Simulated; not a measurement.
# Spin-resolved bands of Mn₃Si

Mn₃Si (space group Fm3̄m, No. 225), a = 5.722 Å. Its bands are unfolded onto a lattice whose cell is four times smaller. The run ends with a net moment of 3.5 μB a cell. Computed with r²SCAN (a plane-wave cutoff of 500 eV and 10 × 10 × 10 k-points). Zero is the Fermi level.

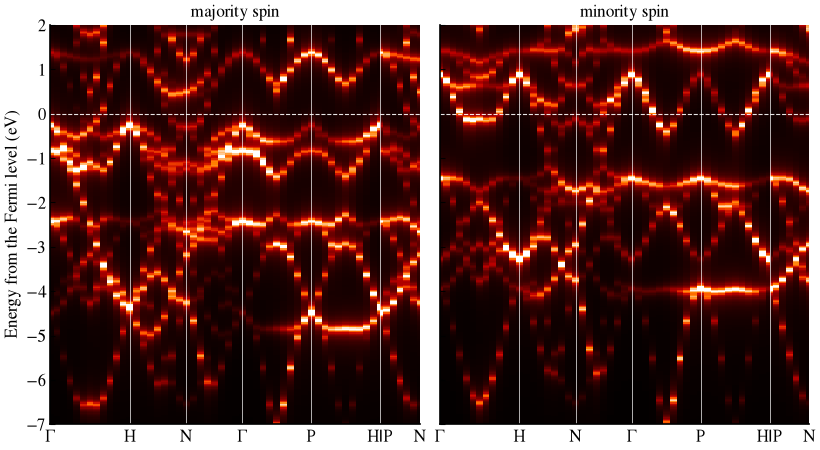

Both spins have states at or near the Fermi level along this path. The state was reached from one start with parallel moments; other magnetic orders weren't compared here. r²SCAN tends to exaggerate moments in metals, and gives one to some in which none is measured. For this picture levels are drawn 120 meV wide (full width at half height); bright means much weight. Spin–orbit coupling is left out.

Run time: 84 s on 4 threads of Intel Xeon Platinum 8488C (Sapphire Rapids), shared host (SCF, states at listed k-points, bands and DOS, r2SCAN, spin-polarised, Mn3Si, 4 atoms, k-mesh 10×10×10, cutoff 500 eV, dense mesh 14×14×14).
